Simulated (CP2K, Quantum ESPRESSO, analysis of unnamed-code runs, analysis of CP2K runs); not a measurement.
# Levels of H_i (8-fold void) in SiO2 (P3_221), rung by rung (CP2K), part 2 of 2

Question: at which Fermi levels does H_i (8-fold void) in SiO2 (P3_221) change its charge, and how much of the answer depends on the basis and the functional? The model is a cell of 72 host atoms with 1 H put in.

CP2K 2026.2; CP2K Gaussian and plane waves DFT, PBEsol, SR-DZVP basis, GTH potentials; charged supercells in a uniform background, point-charge correction with alignment at far sites; the defect is named by its starting site, which the atom put in leaves on relaxing, at some charges or all; energies and band edges count from a defect-free reference that was run again at each level.

So far. Step 3 (Relaxing each charge state): Against the host's sites the lattice moves most at charge −1 (0.41 Å); the smallest move among the states is 0.23 Å. Step 3 (Relaxing each charge state): At charge −1 and +1 the atom put in ends up to 1.33 Å from where it was put, so the defect's name tells the start alone.

### 4. Corrections and levels

A charged cell interacts with its images and the background. The point-charge term, screened by the static dielectric constant, takes that out, and the potential far from the defect is aligned with the host's. Chemical potentials: H (H2 molecule), O (O2 molecule) and Si (diamond), run alike.

By state, in eV; the first energy still holds the atoms taken out or put in:

| charge | moment (μB) | energy over the host, electrons at the valence top | point-charge term | potential shift at far sites | its spread | correction |
| --- | --- | --- | --- | --- | --- | --- |
| −1 | 0 | -10.176 | 0.448 | 0.081 | 0.132 | 0.367 |
| +1 | 0 | -17.717 | 0.448 | -0.024 | 0.061 | 0.424 |

Potentials at atomic sites for charge −1, some of the atoms; distances and the model charge refer to the site on which the defect was built:

| atom | distance from that site (Å) | potential less the host's (eV) | point-charge model (eV) |
| --- | --- | --- | --- |
| Si41 | 2.132 | 1.960 | 0.584 |
| O46 | 2.642 | 0.665 | 0.340 |
| O11 | 3.441 | 0.018 | 0.072 |
| O50 | 3.912 | 0.074 | 0.108 |
| O10 | 4.580 | -0.109 | -0.069 |
| O15 | 5.124 | -0.089 | -0.139 |
| O69 | 5.275 | -0.019 | -0.135 |
| O16 | 5.402 | -0.152 | -0.185 |
| O27 | 5.707 | -0.172 | -0.177 |
| O51 | 6.166 | 0.209 | -0.220 |
| Si4 | 7.259 | -0.077 | -0.253 |

Over the charge states the far sites scatter by a standard deviation of up to 0.13 eV about the model, a measure of how poorly the alignment is known.

Limit set by the element alone; other compounds of these elements are not counted. Chemical potentials from the elements' reference states: O 0.00 eV, Si -8.13 eV, H 0.00 eV. Formation energy by charge state (O-rich; gap 6.63 eV):

| charge | at valence top (eV) | at conduction bottom (eV) | correction included (eV) |
| --- | --- | --- | --- |
| +1 | -1.77 | 4.87 | 0.42 |
| −1 | 5.72 | -0.92 | 0.37 |

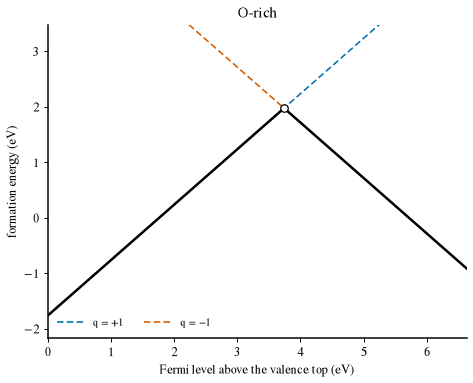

Formation energy against Fermi level; the thick line follows the lowest charge state and circles mark the transition levels.

Limit set by the element alone; other compounds of these elements are not counted. Chemical potentials from the elements' reference states: Si 0.00 eV, O -4.07 eV, H 0.00 eV. Formation energy by charge state (Si-rich; gap 6.63 eV):

| charge | at valence top (eV) | at conduction bottom (eV) | correction included (eV) |
| --- | --- | --- | --- |
| +1 | -1.77 | 4.87 | 0.42 |
| −1 | 5.72 | -0.92 | 0.37 |

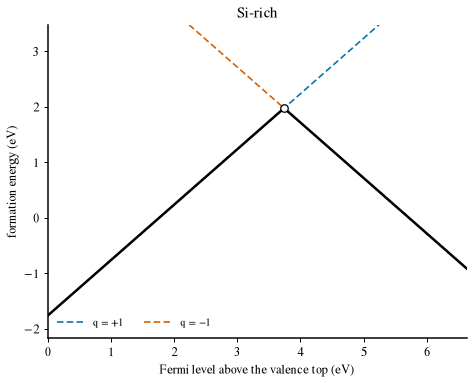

Formation energy against Fermi level; the thick line follows the lowest charge state and circles mark the transition levels.

So at this level: (+1/−1) at 3.74 eV (3.77 without the correction), in a gap of 6.63 eV. Charge 0 was not obtained, so a level that spans it is only the mean of those that it hides. At the zone centre alone a defect band is sampled at one point, which in cells of this size can move these levels by tenths of an eV or more.

### 5. CP2K, HSE06, UZH-DZVP, ADMM, Γ

PBEsol makes the gap too small and spreads bound carriers. HSE06 mixes in exact exchange, which the auxiliary density matrix method (ADMM) makes affordable here, with the basis and potentials made for hybrids (UZH-DZVP); a short PBE run supplies the starting orbitals and screens the integrals. The structures are kept, so only the electrons respond.

The input, defect.inp:

```
&GLOBAL
  PROJECT defect
  RUN_TYPE ENERGY
  PRINT_LEVEL LOW
&END GLOBAL
&FORCE_EVAL
  METHOD QS
  &DFT
    BASIS_SET_FILE_NAME BASIS_MOLOPT_UZH
    BASIS_SET_FILE_NAME BASIS_ADMM_UZH
    POTENTIAL_FILE_NAME POTENTIAL_UZH
    CHARGE 1
    &AUXILIARY_DENSITY_MATRIX_METHOD
      ADMM_TYPE ADMM2
      EXCH_CORRECTION_FUNC PBEX
    &END AUXILIARY_DENSITY_MATRIX_METHOD
    WFN_RESTART_FILE_NAME start-RESTART.wfn
    &MGRID
      CUTOFF 500
      REL_CUTOFF 45
      NGRIDS 5
    &END MGRID
    &QS
      METHOD GPW
      MIN_PAIR_LIST_RADIUS -1
      EPS_DEFAULT 1.0E-10
    &END QS
    &SCF
      SCF_GUESS RESTART
      EPS_SCF 1.0E-6
      MAX_SCF 16
      &OT ON
        MINIMIZER DIIS
        PRECONDITIONER FULL_SINGLE_INVERSE
        ENERGY_GAP 0.001
      &END OT
      &OUTER_SCF ON
        EPS_SCF 1.0E-6
        MAX_SCF 12
      &END OUTER_SCF
    &END SCF
    &XC
      &XC_FUNCTIONAL
        &HYB_GGA_XC_HSE06
        &END HYB_GGA_XC_HSE06
      &END XC_FUNCTIONAL
      &HF
        FRACTION 0.25
        &SCREENING
          EPS_SCHWARZ 1.0E-6
          SCREEN_ON_INITIAL_P T
        &END SCREENING
        &MEMORY
          MAX_MEMORY 1265
        &END MEMORY
        &INTERACTION_POTENTIAL
          POTENTIAL_TYPE SHORTRANGE
          OMEGA 0.11
        &END INTERACTION_POTENTIAL
      &END HF
    &END XC
    &PRINT
      &MULLIKEN ON
        &EACH
          QS_SCF 0
          GEO_OPT 0
          CELL_OPT 0
          MD 0
        &END EACH
        ADD_LAST NUMERIC
      &END MULLIKEN
      &MO_CUBES ON
        NHOMO 8
        NLUMO 5
        WRITE_CUBE F
        &EACH
          QS_SCF 0
          GEO_OPT 0
          CELL_OPT 0
          MD 0
        &END EACH
        ADD_LAST NUMERIC
      &END MO_CUBES
      &E_DENSITY_CUBE ON
        STRIDE 2 2 2
        &EACH
          QS_SCF 0
          GEO_OPT 0
          CELL_OPT 0
          MD 0
        &END EACH
        ADD_LAST NUMERIC
      &END E_DENSITY_CUBE
      &V_HARTREE_CUBE ON
        STRIDE 2 2 2
        &EACH
          QS_SCF 0
          GEO_OPT 0
          CELL_OPT 0
          MD 0
        &END EACH
        ADD_LAST NUMERIC
      &END V_HARTREE_CUBE
    &END PRINT
  &END DFT
  &SUBSYS
    &CELL
      A 9.8331156000 0.0000000000 0.0000000000
      B 0.0000000000 8.5157280000 0.0000000000
      C 0.0000000000 0.0000000000 10.8632506000
      PERIODIC XYZ
    &END CELL
    &COORD
      Si  1.3165870000 6.2210360000 1.7901920000
      Si  3.7403990000 1.9707360000 1.8206220000
[... 10 atom lines left out ...]
      O   1.3135430000 1.1385160000 4.2636990000
[... 30 atom lines left out ...]
      O   8.7565900000 2.9794820000 3.1891140000
[... 1 atom line left out ...]
      O   8.1441390000 7.9069680000 4.7933530000
[... 7 atom lines left out ...]
      O   8.1617310000 0.5172770000 2.4422630000
[... 15 atom lines left out ...]
      O   7.8325730000 2.4116210000 5.8646790000
[... 2 atom lines left out ...]
      H   8.3704750000 2.5972460000 4.0427610000
    &END COORD
    &KIND Si
      BASIS_SET DZVP-MOLOPT-PBE0-GTH-q4
      POTENTIAL GTH-PBE0-q4
      BASIS_SET AUX_FIT admm-dz-q4
    &END KIND
    &KIND O
      BASIS_SET DZVP-MOLOPT-PBE0-GTH-q6
      POTENTIAL GTH-PBE0-q6
      BASIS_SET AUX_FIT admm-dz-q6
    &END KIND
    &KIND H
      BASIS_SET DZVP-MOLOPT-PBE0-GTH-q1
      POTENTIAL GTH-PBE0-q1
      BASIS_SET AUX_FIT admm-dz-q1
    &END KIND
    &PRINT
      &ATOMIC_COORDINATES ON
      &END ATOMIC_COORDINATES
      &CELL ON
      &END CELL
    &END PRINT
  &END SUBSYS
  &PRINT
    &FORCES ON
    &END FORCES
  &END PRINT
&END FORCE_EVAL
```

The input, start.inp:

```
&GLOBAL
  PROJECT start
  RUN_TYPE ENERGY
  PRINT_LEVEL LOW
&END GLOBAL
&FORCE_EVAL
  METHOD QS
  &DFT
    BASIS_SET_FILE_NAME BASIS_MOLOPT_UZH
    BASIS_SET_FILE_NAME BASIS_ADMM_UZH
    POTENTIAL_FILE_NAME POTENTIAL_UZH
    CHARGE 1
    &MGRID
      CUTOFF 500
      REL_CUTOFF 45
      NGRIDS 5
    &END MGRID
    &QS
      METHOD GPW
      EPS_DEFAULT 1.0E-10
    &END QS
    &SCF
      SCF_GUESS ATOMIC
      EPS_SCF 1.0E-4
      MAX_SCF 16
      &OT ON
        MINIMIZER DIIS
        PRECONDITIONER FULL_ALL
        ENERGY_GAP 0.001
      &END OT
      &OUTER_SCF ON
        EPS_SCF 1.0E-4
        MAX_SCF 12
      &END OUTER_SCF
    &END SCF
    &XC
      &XC_FUNCTIONAL PBE
      &END XC_FUNCTIONAL
    &END XC
    &PRINT
      &MULLIKEN ON
        &EACH
          QS_SCF 0
          GEO_OPT 0
          CELL_OPT 0
          MD 0
        &END EACH
        ADD_LAST NUMERIC
      &END MULLIKEN
      &MO_CUBES ON
        NHOMO 8
        NLUMO 5
        WRITE_CUBE F
        &EACH
          QS_SCF 0
          GEO_OPT 0
          CELL_OPT 0
          MD 0
        &END EACH
        ADD_LAST NUMERIC
      &END MO_CUBES
    &END PRINT
  &END DFT
  &SUBSYS
    &CELL
      A 9.8331156000 0.0000000000 0.0000000000
      B 0.0000000000 8.5157280000 0.0000000000
      C 0.0000000000 0.0000000000 10.8632506000
      PERIODIC XYZ
    &END CELL
    &COORD
      Si  1.3165870000 6.2210360000 1.7901920000
      Si  3.7403990000 1.9707360000 1.8206220000
[... 10 atom lines left out ...]
      O   1.3135430000 1.1385160000 4.2636990000
[... 30 atom lines left out ...]
      O   8.7565900000 2.9794820000 3.1891140000
[... 1 atom line left out ...]
      O   8.1441390000 7.9069680000 4.7933530000
[... 7 atom lines left out ...]
      O   8.1617310000 0.5172770000 2.4422630000
[... 15 atom lines left out ...]
      O   7.8325730000 2.4116210000 5.8646790000
[... 2 atom lines left out ...]
      H   8.3704750000 2.5972460000 4.0427610000
    &END COORD
    &KIND Si
      BASIS_SET DZVP-MOLOPT-PBE0-GTH-q4
      POTENTIAL GTH-PBE0-q4
    &END KIND
    &KIND O
      BASIS_SET DZVP-MOLOPT-PBE0-GTH-q6
      POTENTIAL GTH-PBE0-q6
    &END KIND
    &KIND H
      BASIS_SET DZVP-MOLOPT-PBE0-GTH-q1
      POTENTIAL GTH-PBE0-q1
    &END KIND
    &PRINT
      &ATOMIC_COORDINATES ON
      &END ATOMIC_COORDINATES
      &CELL ON
      &END CELL
    &END PRINT
  &END SUBSYS
  &PRINT
    &FORCES ON
    &END FORCES
  &END PRINT
&END FORCE_EVAL
```

Started as:

```bash
$ OMP_NUM_THREADS=1 cp2k.psmp -i start.inp -o start.out
$ OMP_NUM_THREADS=1 cp2k.psmp -i defect.inp -o defect.out
```

Numbers of over 12 decimals in the logs are rounded to 6 here.

Log:

```text
CP2K| version string:                                       CP2K version 2026.2
 CP2K| Input file name                                                defect.inp

[...]
GLOBAL| Basis set file name                                    BASIS_MOLOPT_UZH
 GLOBAL| Potential file name                                       POTENTIAL_UZH
[...]
GLOBAL| Project name                                                     defect
 GLOBAL| Run type                                                         ENERGY
[...]
GLOBAL| Total number of message passing processes                             1
 GLOBAL| Number of threads for this process                                    1
[...]
CELL| Volume [angstrom^3]:                                           909.646650
 CELL| Vector a [angstrom]:       9.833     0.000     0.000   |a| =     9.833116
 CELL| Vector b [angstrom]:       0.000     8.516     0.000   |b| =     8.515728
 CELL| Vector c [angstrom]:       0.000     0.000    10.863   |c| =    10.863251
 CELL| Angle (b,c), alpha [degree]:                                    90.000000
 CELL| Angle (a,c), beta  [degree]:                                    90.000000
 CELL| Angle (a,b), gamma [degree]:                                    90.000000
 CELL| Numerically orthorhombic:                                             YES
 CELL| Periodicity                                                           XYZ

[...]
TOTAL NUMBERS AND MAXIMUM NUMBERS

  Total number of            - Atomic kinds:                                   3
                             - Atoms:                                         73
                             - Shell sets:                                    73
[...]
Hartree-Fock Exchange energy:                               -36.959443

  Total energy:                                              -868.180331

  outer SCF iter =    1 RMS gradient =   0.39E-06 energy =       -868.1803314863
  outer SCF loop converged in   1 iterations or    9 steps

 The electron density is written in Cube    file format to the file:

 defect-ELECTRON_DENSITY-1_0.cube

 !-----------------------------------------------------------------------------!
                     Mulliken Population Analysis

 #  Atom  Element  Kind  Atomic population                           Net charge
       1     Si       1          2.650956                              1.349044
       2     Si       1          2.656101                              1.343899
       3     Si       1          2.649557                              1.350443
[...]
72     O        2          6.662605                             -0.662605
      73     H        3          0.738506                              0.261494
 # Total charge                            384.000000                  1.000000

 !-----------------------------------------------------------------------------!

  Eigenvalues of the occupied subspace spin            1
 ---------------------------------------------
      -0.81219165     -0.76206331     -0.75309465     -0.74953965
      -0.74743522     -0.74365552     -0.74195275     -0.74148213
      -0.74008478     -0.73866122     -0.73208290     -0.73061519
[...]
0.01270187      0.01392281      0.01539540      0.01654172
 Fermi Energy [eV] :    0.450123

  Using OT eigensolver for additional unoccupied orbitals spin            1
  Lowest Eigenvalues of the unoccupied subspace spin            1
 -----------------------------------------------------
 OT| Eigensolver reached convergence in 95 iterations
       0.29837482      0.35270921      0.36292558      0.36731751
       0.37311337

 HOMO - LUMO gap [eV] :    7.669069

 ENERGY| Total FORCE_EVAL ( QS ) energy [hartree]           -868.180331
```

By state, in eV; the first energy still holds the atoms taken out or put in:

| charge | moment (μB) | energy over the host, electrons at the valence top | point-charge term | potential shift at far sites | its spread | correction |
| --- | --- | --- | --- | --- | --- | --- |
| −1 | 0 | -9.239 | 0.448 | 0.078 | 0.138 | 0.370 |
| +1 | 0 | -18.796 | 0.448 | -0.016 | 0.062 | 0.433 |

Against the first level the gap goes from 6.63 to 7.94 eV, and the level that moves most, (+1/−1), from 3.74 to 4.75 eV; counted from the conduction bottom it moves by 0.30 eV, so it follows the conduction band more closely, by this count alone (no common zero is set between the two levels of method).

### 6. Side by side

Gap and levels in eV, each above its own valence top:

| level of method | gap | (+1/−1) | runs |
| --- | --- | --- | --- |
| CP2K, PBEsol, SR-DZVP, Γ | 6.63 | 3.74 | relaxations |
| CP2K, HSE06, UZH-DZVP, ADMM, Γ | 7.94 | 4.75 | single points |

Formation energies in eV with the Fermi level at the valence top and the elements as references, each run at its own level:

| level of method | +1 | −1 |
| --- | --- | --- |
| CP2K, PBEsol, SR-DZVP, Γ | -1.77 | 5.72 |
| CP2K, HSE06, UZH-DZVP, ADMM, Γ | -2.48 | 7.01 |

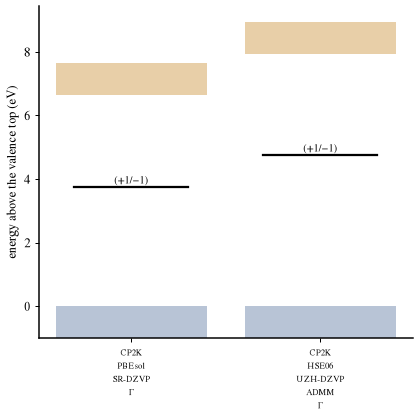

Transition levels between the valence band (below) and the conduction band (above), by level of method.

### 7. Summary of results

| Quantity | Value |
| --- | --- |
| gap of the host (CP2K, PBEsol) | 6.63 eV |
| gap with HSE06 | 7.94 eV |
| level (plus 1/minus 1), CP2K, PBEsol, SR-DZVP, Γ | 3.74 eV above the valence top |
| level (plus 1/minus 1), CP2K, HSE06, UZH-DZVP, ADMM, Γ | 4.75 eV above the valence top |

At the level trusted most (CP2K, HSE06, UZH-DZVP, ADMM, Γ) the charge changes at 4.75 eV (+1/−1) above the valence top, in a gap of 7.94 eV. Charge 0 was not obtained at that level, so a level that spans it is only the mean of the two that it hides, and no sign that this charge is unstable. HSE06, with its own basis and potentials, opens the gap by 1.31 eV, and the levels move by 1.01 eV against the valence top; a relaxation under the hybrid, not done here, would move them further. CP2K warns that the screened exchange reaches further than half the cell and that total energies may suffer; neither this nor the small auxiliary basis was tested against a larger cell or plane waves, so the hybrid's gap and levels are rough. Not obtained: charge 0 with moment 1 μB (not converged). The formation energy turns negative for some Fermi levels (O-rich), which would push the Fermi level away from there. The formation energy turns negative for some Fermi levels (Si-rich), which would push the Fermi level away from there. Only the charges −1 and +1 were placed; others may be stable too. With its standard share of exact exchange, a screened hybrid still makes the gap of so wide-gap an insulator too small, which bears on the distance of the levels from both edges. Limits: sampling at the zone centre alone can move energies of charged and open-shell states by tenths of an eV or more in cells of this size; the images are only 8.5 Å apart; where a gas molecule sets a chemical potential or the host's formation energy, its binding is uncorrected.

[Logs are printed without paths, hosts, clocks, repeated set-up lines and the standing remarks that a program may print on its own settings, such as how far it seeks lower states.]

[Hosts, paths, dates, database ids (printed as entryN), source tags and the programs' standing remarks are cut or masked in the printed files.]

[For some hosts the program warned that the k-mesh of the response run may be too coarse for force constants and the static dielectric constant; such warnings are not shown here.]

[Charge tables in the logs are Mulliken or Hirshfeld populations, whose sizes and signs can differ; where basis functions stand at a vacancy, SIESTA counts their charge against the missing atom's valence.]

[In relaxation paths of CP2K, step 0 can be the structure after the first move, since the trajectory file begins there, and the last row can be the final structure solved once more.]

[This study's Quantum ESPRESSO runs used version 7.5.]
